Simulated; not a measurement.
**C3AlN3O3: one molecule under many settings**

Aim: run C3AlN3O3 under a spread of inputs, and see what each costs and gives.

Computed with an electronic-structure code, Gaussian basis. Level: the settings change from run to run.

## Step 1: The molecule

The structure was relaxed beforehand with PBE0-D4 in a triple-zeta def2 set.

10 atoms, charge 0, spin multiplicity 1.

Atoms are counted from 1 here; the program's logs count them from 0.

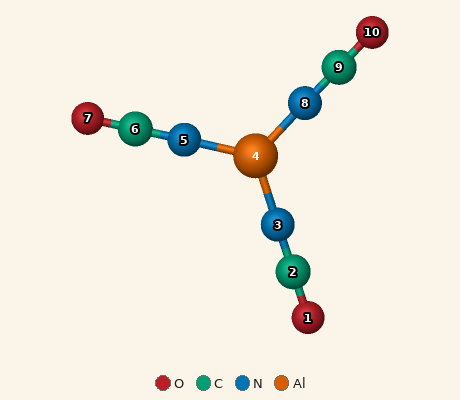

The structure; oxygen red, carbon teal, nitrogen blue, aluminium orange; atoms are numbered from 1 in the order of the file.

## Step 2: wB97M-V/aug-pcseg-2

Set apart from the defaults: unrestricted orbitals.

The input, in.yaml:

```yaml
crystal:
  periodic: [false, false, false]
  atoms:
    - {symbol: O, position_ang: [-0.548443, -1.649439, 3.712606]}
    - {symbol: C, position_ang: [-0.391201, -1.179844, 2.660663]}
    - {symbol: N, position_ang: [-0.229522, -0.696233, 1.578724]}
    - {symbol: Al, position_ang: [0.007921, -0.000755, -0.002631]}
    - {symbol: N, position_ang: [0.078151, 1.731260, -0.191757]}
    - {symbol: C, position_ang: [0.126467, 2.919942, -0.315519]}
    - {symbol: O, position_ang: [0.173437, 4.075379, -0.436287]}
    - {symbol: N, position_ang: [0.175267, -1.037251, -1.394880]}
    - {symbol: C, position_ang: [0.289819, -1.757475, -2.342916]}
    - {symbol: O, position_ang: [0.401203, -2.456883, -3.265005]}
basis:
  gaussian: {orbitals: aug-pcseg-2}
magnetization: {spin_polarized: true, initial_magnetization: 0}
hamiltonian: {xc: {name: wB97M-V}}
output: {forces: true}
```

Started as:

```
$ dft run in.yaml --threads 2 --pin off --events-out ev --progress --plain --max-ram 32768MiB --backend cuda --devices 0, --max-vram 18GiB
```

Log, shortened:

```text
Functional definition: wB97M-V
  name "wB97M-V"
  cite "Mardirossian & Head-Gordon, J. Chem. Phys. 144, 214110 (2016) doi:10.1063/1.4952647"
  cite "Becke, J. Chem. Phys. 107, 8554 (1997) doi:10.1063/1.475007"
  cite "Vydrov & Van Voorhis, J. Chem. Phys. 133, 244103 (2010) doi:10.1063/1.3521275"
  # Of w^i u^j: cxij and so on, Table III.
[...]
  gx(w, u) = 1 - cx + cx01*u + cx10*w
  gss(w, u) = css00 + css04*u^4 + css10*w + css20*w^2 + css43*w^4*u^3
  gos(w, u) = cos00 + cos10*w + (cos20 + cos21*u)*w^2 + (cos60 + cos61*u)*w^6
[...]
      + integral(e_c_pw_mod_opposite_spin*gos(b97_w_opposite, b97_u_opposite)) + vv10(b, c)
2046 factors; their error is unknown
820 factors; integrals over basis functions are off by at most 3.8e-5 eV
[...]
mean field -20325.25176969 eV, -746.9392255855 hartree, gradient 1.6e-5 eV, S^2 0.000000; 0 other end points of the search recorded, 0 dependent functions left out
[...]
reference -20325.25189052 eV, -746.9392300261 hartree; 38, 38 occupied and 426, 426 virtual orbitals, 2046 factors
Total energy: -20325.25189052 eV, -746.9392300261 hartree
Atom 0 at    -0.548443    -1.649439     3.712606 Å, force    -0.011642    -0.034570     0.077885 eV/Å
Atom 1 at    -0.391201    -1.179844     2.660663 Å, force     0.000415     0.001882    -0.003848 eV/Å
Atom 2 at    -0.229522    -0.696233     1.578724 Å, force    -0.003652    -0.010193     0.024464 eV/Å
Atom 3 at     0.007921    -0.000755    -0.002631 Å, force     0.000296     0.000036     0.000044 eV/Å
Atom 4 at     0.078151     1.731260    -0.191757 Å, force     0.001114     0.025841    -0.003276 eV/Å
Atom 5 at     0.126467     2.919942    -0.315519 Å, force    -0.000333    -0.004601     0.000327 eV/Å
Atom 6 at     0.173437     4.075379    -0.436287 Å, force     0.003471     0.085006    -0.009008 eV/Å
Atom 7 at     0.175267    -1.037251    -1.394880 Å, force     0.002663    -0.014883    -0.021825 eV/Å
Atom 8 at     0.289819    -1.757475    -2.342916 Å, force    -0.000584     0.002881     0.003499 eV/Å
Atom 9 at     0.401203    -2.456883    -3.265005 Å, force     0.008253    -0.051399    -0.068262 eV/Å
Dipole moment:    -0.000254     0.001859    -0.001239 e Å
```

Run time: 28 s. Hardware: 1 × H100 (card shared with other runs) with 2 threads of AMD EPYC 7R13, shared host; peak host memory 1.4 GiB.

Largest force 0.086 eV/Å, dipole 0.01 D, ⟨S²⟩ 0.000.

## Step 3: BHLYP/6-31++G**

Options: charge +1, multiplicity 2, atoms shaken by 0.15 Å, D3(BJ) with three-body dispersion, high accuracy.

The input, in.yaml:

```yaml
crystal:
  periodic: [false, false, false]
  atoms:
    - {symbol: O, position_ang: [-0.503887, -1.759317, 3.733319]}
    - {symbol: C, position_ang: [-0.268101, -1.066132, 2.514204]}
    - {symbol: N, position_ang: [0.008208, -0.438385, 1.330781]}
    - {symbol: Al, position_ang: [-0.160071, 0.105248, -0.154229]}
    - {symbol: N, position_ang: [0.121356, 1.495847, -0.279269]}
    - {symbol: C, position_ang: [0.258518, 2.905469, -0.270361]}
    - {symbol: O, position_ang: [0.128447, 4.167077, -0.479035]}
    - {symbol: N, position_ang: [0.314821, -1.244326, -1.264509]}
    - {symbol: C, position_ang: [0.035597, -1.571817, -2.491459]}
    - {symbol: O, position_ang: [0.327696, -2.274385, -3.287830]}
basis:
  gaussian: {orbitals: "6-31++G**"}
total_charge: 1
magnetization: {spin_polarized: true, initial_magnetization: 1}
hamiltonian: {xc: {name: BHLYP}, dispersion: d3bjatm}
accuracy: high
output: {forces: true}
```

Started as:

```
$ dft run in.yaml --threads 2 --pin off --events-out ev --progress --plain --max-ram 32768MiB --backend cpu
```

Log, shortened:

```text
Functional definition: BHLYP
  name "BHLYP"
  cite "Becke, J. Chem. Phys. 98, 1372 (1993) doi:10.1063/1.464304"
  cite "Becke, Phys. Rev. A 38, 3098 (1988) doi:10.1103/PhysRevA.38.3098"
  cite "Lee, Yang & Parr, Phys. Rev. B 37, 785 (1988) doi:10.1103/PhysRevB.37.785"
[...]
3662 factors; integrals over basis functions are off by at most 3.7e-9 eV
[...]
mean field -20294.55454724 eV, -745.8111234680 hartree, gradient 2.4e-8 eV, S^2 0.780979; 6 other end points of the search recorded, 0 dependent functions left out
[...]
reference -20294.55458333 eV, -745.8111247942 hartree; 38, 37 occupied and 156, 157 virtual orbitals, 3662 factors
Total energy: -20294.92229890 eV, -745.8246380923 hartree
Atom 0 at    -0.503887    -1.759317     3.733319 Å, force     2.155489     6.417358   -11.052728 eV/Å
Atom 1 at    -0.268101    -1.066132     2.514204 Å, force     0.111963    -1.493888     1.560456 eV/Å
Atom 2 at     0.008208    -0.438385     1.330781 Å, force    -2.245550    -8.254162    15.926402 eV/Å
Atom 3 at    -0.160071     0.105248    -0.154229 Å, force    -3.168407   -14.156024    -2.414933 eV/Å
Atom 4 at     0.121356     1.495847    -0.279269 Å, force     4.598135    28.677305    -2.222190 eV/Å
Atom 5 at     0.258518     2.905469    -0.270361 Å, force    -3.183679     1.046087    -2.944579 eV/Å
Atom 6 at     0.128447     4.167077    -0.479035 Å, force     1.723991   -11.470566     2.361802 eV/Å
Atom 7 at     0.314821    -1.244326    -1.264509 Å, force    -1.871963     0.926660    -2.520891 eV/Å
Atom 8 at     0.035597    -1.571817    -2.491459 Å, force     2.202508     0.777461     7.037383 eV/Å
Atom 9 at     0.327696    -2.274385    -3.287830 Å, force    -0.322486    -2.470231    -5.730723 eV/Å
Dipole moment:    -0.297504    -0.222209    -1.139695 e Å
```

It took 86 s on 2 threads of AMD EPYC 7R13, shared host; peak memory 1.6 GiB.

Largest force 29.128 eV/Å, ⟨S²⟩ 0.781.

## Step 4: PBE-QIDH/aug-cc-pVTZ

Options: atoms shaken by 0.15 Å, density fitting with cc-pVTZ-jkfit, a grid of angular degree 47, finite nuclei, relativity set to scalar, high accuracy.

The input, in.yaml:

```yaml
crystal:
  periodic: [false, false, false]
  atoms:
    - {symbol: O, position_ang: [-0.497490, -1.364699, 3.746715]}
    - {symbol: C, position_ang: [-0.515839, -1.240313, 2.765029]}
    - {symbol: N, position_ang: [0.014991, -0.815702, 1.340262]}
    - {symbol: Al, position_ang: [-0.150250, -0.019988, -0.209369]}
    - {symbol: N, position_ang: [-0.102342, 1.779310, -0.105105]}
    - {symbol: C, position_ang: [-0.045344, 3.108436, -0.374922]}
    - {symbol: O, position_ang: [-0.081297, 3.885661, -0.373860]}
    - {symbol: N, position_ang: [0.399750, -1.293377, -1.404342]}
    - {symbol: C, position_ang: [0.438537, -1.729174, -2.257568]}
    - {symbol: O, position_ang: [0.609706, -2.585251, -3.588676]}
basis:
  gaussian: {orbitals: aug-cc-pVTZ, fitting: {mean_field: cc-pVTZ-jkfit}, final_grid: {core_spheres: 20, valence_spheres: 16, degree: 47}, nuclear_model: gaussian}
hamiltonian: {xc: {name: PBE-QIDH}, pseudopotentials: {relativity: scalar}}
accuracy: high
```

Started as:

```
$ dft run in.yaml --threads 2 --pin off --events-out ev --progress --plain --max-ram 32768MiB --backend cuda --devices 0, --max-vram 18GiB
```

Log, shortened:

```text
Functional definition: PBE-QIDH
  name "PBE-QIDH"
  cite "Brémond, Sancho-García, Pérez-Jiménez & Adamo, J. Chem. Phys. 141, 031101 (2014) doi:10.1063/1.4890314"
  cite "Perdew, Burke & Ernzerhof, Phys. Rev. Lett. 77, 3865 (1996) doi:10.1103/PhysRevLett.77.3865"
[...]
832 factors; integrals over basis functions are off by at most 7.1e-1 eV
[...]
mean field -20272.75106244 eV, -745.0098601806 hartree, gradient 7.5e-8 eV, S^2 0.000000; 0 other end points of the search recorded, 0 dependent functions left out
14 core orbitals not correlated: weight in the atoms' cores, before any rotation towards them, 1.000 or more for the frozen orbitals, at most 0.000 for the correlated occupied ones
reference -20272.75106525 eV, -745.0098602837 hartree; 24, 24 occupied and 426, 426 virtual orbitals, 832 factors
second order -52.37928742 eV of doubles, -0.00000000 eV of singles
Total energy: -20290.21082772 eV, -745.6514947200 hartree
Relativity: scalar
```

Run time: 20 s. Hardware: 1 × H100 (card shared with other runs) with 2 threads of AMD EPYC 7R13, shared host; peak host memory 1.6 GiB.

## Step 5: LC-wPBE/def2-SVP

This run has density fitting with cc-pVTZ-jkfit.

The input, in.yaml:

```yaml
crystal:
  periodic: [false, false, false]
  atoms:
    - {symbol: O, position_ang: [-0.548443, -1.649439, 3.712606]}
    - {symbol: C, position_ang: [-0.391201, -1.179844, 2.660663]}
    - {symbol: N, position_ang: [-0.229522, -0.696233, 1.578724]}
    - {symbol: Al, position_ang: [0.007921, -0.000755, -0.002631]}
    - {symbol: N, position_ang: [0.078151, 1.731260, -0.191757]}
    - {symbol: C, position_ang: [0.126467, 2.919942, -0.315519]}
    - {symbol: O, position_ang: [0.173437, 4.075379, -0.436287]}
    - {symbol: N, position_ang: [0.175267, -1.037251, -1.394880]}
    - {symbol: C, position_ang: [0.289819, -1.757475, -2.342916]}
    - {symbol: O, position_ang: [0.401203, -2.456883, -3.265005]}
basis:
  gaussian: {orbitals: def2-SVP, fitting: {mean_field: cc-pVTZ-jkfit}}
hamiltonian: {xc: {name: LC-wPBE}}
output: {forces: true}
```

Started as:

```
$ dft run in.yaml --threads 2 --pin off --events-out ev --progress --plain --max-ram 32768MiB --backend cpu
```

Log, shortened:

```text
Functional definition: LC-wPBE
  name "LC-wPBE"
  cite "Vydrov & Scuseria, J. Chem. Phys. 125, 234109 (2006) doi:10.1063/1.2409292"
  cite "Heyd & Scuseria, J. Chem. Phys. 120, 7274 (2004) doi:10.1063/1.1668634"
  cite "Ernzerhof & Perdew, J. Chem. Phys. 109, 3313 (1998) doi:10.1063/1.476928"
  cite "Perdew, Burke & Ernzerhof, Phys. Rev. Lett. 77, 3865 (1996) doi:10.1103/PhysRevLett.77.3865"
  parent pbe
[...]
832 factors; integrals over basis functions are off by at most 2.0e-1 eV
832 factors; integrals over basis functions are off by at most 4.6e-6 eV
[...]
mean field -20299.34107060 eV, -745.9870249569 hartree, gradient 4.8e-5 eV, S^2 0.000000; 0 other end points of the search recorded, 0 dependent functions left out
[...]
reference -20299.34107060 eV, -745.9870249571 hartree; 38, 38 occupied and 106, 106 virtual orbitals, 832 factors
Total energy: -20299.34107060 eV, -745.9870249571 hartree
Atom 0 at    -0.548443    -1.649439     3.712606 Å, force    -0.008888    -0.026696     0.059551 eV/Å
Atom 1 at    -0.391201    -1.179844     2.660663 Å, force    -0.046181    -0.133557     0.306046 eV/Å
Atom 2 at    -0.229522    -0.696233     1.578724 Å, force     0.003029     0.005683    -0.018112 eV/Å
Atom 3 at     0.007921    -0.000755    -0.002631 Å, force    -0.000039     0.004424    -0.002955 eV/Å
Atom 4 at     0.078151     1.731260    -0.191757 Å, force    -0.000663    -0.019089     0.003911 eV/Å
Atom 5 at     0.126467     2.919942    -0.315519 Å, force     0.013418     0.334220    -0.037354 eV/Å
Atom 6 at     0.173437     4.075379    -0.436287 Å, force     0.002640     0.064823    -0.006700 eV/Å
Atom 7 at     0.175267    -1.037251    -1.394880 Å, force    -0.001834     0.008660     0.017415 eV/Å
Atom 8 at     0.289819    -1.757475    -2.342916 Å, force     0.032256    -0.199080    -0.270059 eV/Å
Atom 9 at     0.401203    -2.456883    -3.265005 Å, force     0.006262    -0.039388    -0.051741 eV/Å
Dipole moment:    -0.000197     0.001102    -0.000747 e Å
```

Run time: 4.2 s. Hardware: 2 threads of AMD EPYC 7R13, shared host; peak memory 0.37 GiB.

Largest force 0.337 eV/Å, dipole 0.01 D.

## Step 6: B3LYP5/cc-pVDZ

This run has unrestricted orbitals, high accuracy.

Changes to in.yaml since step 5:

```diff
@@ -14,4 +14,6 @@
 basis:
-  gaussian: {orbitals: def2-SVP, fitting: {mean_field: cc-pVTZ-jkfit}}
-hamiltonian: {xc: {name: LC-wPBE}}
+  gaussian: {orbitals: cc-pVDZ}
+magnetization: {spin_polarized: true, initial_magnetization: 0}
+hamiltonian: {xc: {name: B3LYP5}}
+accuracy: high
 output: {forces: true}
```

Launched as before.

Log, shortened:

```text
Functional definition: B3LYP5
  name "B3LYP5"
  cite "Stephens, Devlin, Chabalowski & Frisch, J. Phys. Chem. 98, 11623 (1994) doi:10.1021/j100096a001"
  cite "Becke, Phys. Rev. A 38, 3098 (1988) doi:10.1103/PhysRevA.38.3098"
  cite "Lee, Yang & Parr, Phys. Rev. B 37, 785 (1988) doi:10.1103/PhysRevB.37.785"
  cite "Vosko, Wilk & Nusair, Can. J. Phys. 58, 1200 (1980) doi:10.1139/p80-159"
[...]
3011 factors; integrals over basis functions are off by at most 1.0e-8 eV
[...]
mean field -20316.33205275 eV, -746.6114320340 hartree, gradient 6.2e-8 eV, S^2 0.000000; 0 other end points of the search recorded, 0 dependent functions left out
[...]
reference -20316.33209516 eV, -746.6114335926 hartree; 38, 38 occupied and 106, 106 virtual orbitals, 3011 factors
Total energy: -20316.33209516 eV, -746.6114335926 hartree
Atom 0 at    -0.548443    -1.649439     3.712606 Å, force    -0.156674    -0.467059     1.047832 eV/Å
Atom 1 at    -0.391201    -1.179844     2.660663 Å, force    -0.016135    -0.048631     0.107085 eV/Å
Atom 2 at    -0.229522    -0.696233     1.578724 Å, force     0.071984     0.220851    -0.483865 eV/Å
Atom 3 at     0.007921    -0.000755    -0.002631 Å, force     0.000229     0.000476    -0.000336 eV/Å
Atom 4 at     0.078151     1.731260    -0.191757 Å, force    -0.021676    -0.534639     0.052155 eV/Å
Atom 5 at     0.126467     2.919942    -0.315519 Å, force     0.004596     0.117810    -0.011694 eV/Å
Atom 6 at     0.173437     4.075379    -0.436287 Å, force     0.046761     1.149988    -0.120737 eV/Å
Atom 7 at     0.175267    -1.037251    -1.394880 Å, force    -0.051158     0.329019     0.421585 eV/Å
Atom 8 at     0.289819    -1.757475    -2.342916 Å, force     0.011124    -0.072315    -0.093291 eV/Å
Atom 9 at     0.401203    -2.456883    -3.265005 Å, force     0.110949    -0.695502    -0.918734 eV/Å
Dipole moment:    -0.000197     0.001377    -0.000929 e Å
```

Wall time 22 s (2 threads of AMD EPYC 7R13, shared host); peak memory 1.1 GiB.

Largest force 1.158 eV/Å, dipole 0.01 D, ⟨S²⟩ 0.000.

## Step 7: r2SCAN0/STO-3G

Set apart from the defaults: unrestricted orbitals, a grid of angular degree 23.

Changes to in.yaml since step 6:

```diff
@@ -14,6 +14,5 @@
 basis:
-  gaussian: {orbitals: cc-pVDZ}
+  gaussian: {orbitals: STO-3G, final_grid: {core_spheres: 8, valence_spheres: 7, degree: 23}}
 magnetization: {spin_polarized: true, initial_magnetization: 0}
-hamiltonian: {xc: {name: B3LYP5}}
-accuracy: high
+hamiltonian: {xc: {name: r2SCAN0}}
 output: {forces: true}
```

The command is unchanged.

Log, shortened:

```text
Functional definition: r2SCAN0
  name "r2SCAN0"
  cite "Bursch, Neugebauer, Ehlert & Grimme, J. Chem. Phys. 156, 134105 (2022) doi:10.1063/5.0086040"
  cite "Furness, Kaplan, Ning, Perdew & Sun, J. Phys. Chem. Lett. 11, 8208 (2020) doi:10.1021/acs.jpclett.0c02405"
  cite "Furness, Kaplan, Ning, Perdew & Sun, J. Phys. Chem. Lett. 11, 9248 (2020) doi:10.1021/acs.jpclett.0c03077"
  parent r2scan
[...]
734 factors; integrals over basis functions are off by at most 2.6e-5 eV
[...]
mean field -20051.82978884 eV, -736.8911531216 hartree, gradient 1.6e-5 eV, S^2 0.000000; 0 other end points of the search recorded, 0 dependent functions left out
[...]
reference -20051.82979228 eV, -736.8911532479 hartree; 38, 38 occupied and 16, 16 virtual orbitals, 734 factors
Total energy: -20051.82979228 eV, -736.8911532479 hartree
Atom 0 at    -0.548443    -1.649439     3.712606 Å, force    -0.868135    -2.590525     5.807133 eV/Å
Atom 1 at    -0.391201    -1.179844     2.660663 Å, force     0.489631     1.457078    -3.274604 eV/Å
Atom 2 at    -0.229522    -0.696233     1.578724 Å, force     0.543899     1.618455    -3.635083 eV/Å
Atom 3 at     0.007921    -0.000755    -0.002631 Å, force    -0.000015    -0.001181     0.004177 eV/Å
Atom 4 at     0.078151     1.731260    -0.191757 Å, force    -0.162090    -3.991988     0.420638 eV/Å
Atom 5 at     0.126467     2.919942    -0.315519 Å, force    -0.145704    -3.596776     0.373337 eV/Å
Atom 6 at     0.173437     4.075379    -0.436287 Å, force     0.258946     6.381100    -0.664231 eV/Å
Atom 7 at     0.175267    -1.037251    -1.394880 Å, force    -0.384889     2.411540     3.190109 eV/Å
Atom 8 at     0.289819    -1.757475    -2.342916 Å, force    -0.346529     2.175691     2.869820 eV/Å
Atom 9 at     0.401203    -2.456883    -3.265005 Å, force     0.614885    -3.863393    -5.091296 eV/Å
Dipole moment:    -0.000203     0.000944    -0.000630 e Å
```

Run time: 2.4 s. Hardware: 2 threads of AMD EPYC 7R13, shared host.

Largest force 6.421 eV/Å, dipole 0.01 D, ⟨S²⟩ 0.000.

## Step 8: RPBE/aug-cc-pVDZ

Options: coordinates scaled by 1.05, a point charge of 2.00 e beside it.

The input, in.yaml:

```yaml
crystal:
  periodic: [false, false, false]
  atoms:
    - {symbol: O, position_ang: [-0.575865, -1.731911, 3.898236]}
    - {symbol: C, position_ang: [-0.410761, -1.238837, 2.793697]}
    - {symbol: N, position_ang: [-0.240998, -0.731044, 1.657660]}
    - {symbol: Al, position_ang: [0.008317, -0.000793, -0.002762]}
    - {symbol: N, position_ang: [0.082059, 1.817823, -0.201345]}
    - {symbol: C, position_ang: [0.132790, 3.065940, -0.331295]}
    - {symbol: O, position_ang: [0.182109, 4.279148, -0.458101]}
    - {symbol: N, position_ang: [0.184031, -1.089114, -1.464624]}
    - {symbol: C, position_ang: [0.304310, -1.845349, -2.460062]}
    - {symbol: O, position_ang: [0.421263, -2.579727, -3.428255]}
basis:
  gaussian: {orbitals: aug-cc-pVDZ, point_charges: [{charge: 2.00, position_ang: [3.469, -0.957, 0.639]}]}
hamiltonian: {xc: {name: RPBE}}
output: {forces: true}
```

The command is unchanged.

Log, shortened:

```text
Functional definition: RPBE
  name "RPBE"
  cite "Hammer, Hansen & Nørskov, Phys. Rev. B 59, 7413 (1999) doi:10.1103/PhysRevB.59.7413"
  cite "Perdew, Burke & Ernzerhof, Phys. Rev. Lett. 77, 3865 (1996) doi:10.1103/PhysRevLett.77.3865"
[...]
2161 factors; their error is unknown
[...]
a density is far from that of the atoms, so the factors are made again for it
2442 factors; integrals over basis functions are off by at most 1.2e-3 eV
[...]
mean field -20326.42371735 eV, -746.9822938676 hartree, gradient 2.6e-5 eV, S^2 0.000000; 0 other end points of the search recorded, 0 dependent functions left out
[...]
reference -20326.42381405 eV, -746.9822974215 hartree; 38, 38 occupied and 196, 196 virtual orbitals, 2442 factors
Total energy: -20326.42381405 eV, -746.9822974215 hartree
Atom 0 at    -0.575865    -1.731911     3.898236 Å, force     0.424875     1.415308    -3.353712 eV/Å
Atom 1 at    -0.410761    -1.238837     2.793697 Å, force     0.107872    -0.552877     0.979450 eV/Å
Atom 2 at    -0.240998    -0.731044     1.657660 Å, force     0.843105    -0.849478     1.558575 eV/Å
Atom 3 at     0.008317    -0.000793    -0.002762 Å, force     2.892270     0.469970     0.332033 eV/Å
Atom 4 at     0.082059     1.817823    -0.201345 Å, force    -0.129385     1.613611    -0.027404 eV/Å
Atom 5 at     0.132790     3.065940    -0.331295 Å, force    -0.319493     0.903381    -0.297262 eV/Å
Atom 6 at     0.182109     4.279148    -0.458101 Å, force    -0.140603    -3.468521     0.402641 eV/Å
Atom 7 at     0.184031    -1.089114    -1.464624 Å, force     1.054039    -1.026099    -1.073672 eV/Å
Atom 8 at     0.304310    -1.845349    -2.460062 Å, force     0.239477    -0.920565    -0.823995 eV/Å
Atom 9 at     0.421263    -2.579727    -3.428255 Å, force    -0.382661     2.187239     2.933289 eV/Å
Dipole moment:    -2.824590     0.946997    -0.589114 e Å
```

It took 46 s on 2 threads of AMD EPYC 7R13, shared host; peak memory 0.82 GiB.

Largest force 3.679 eV/Å, dipole 14.59 D.

[end of part 1 of 2]
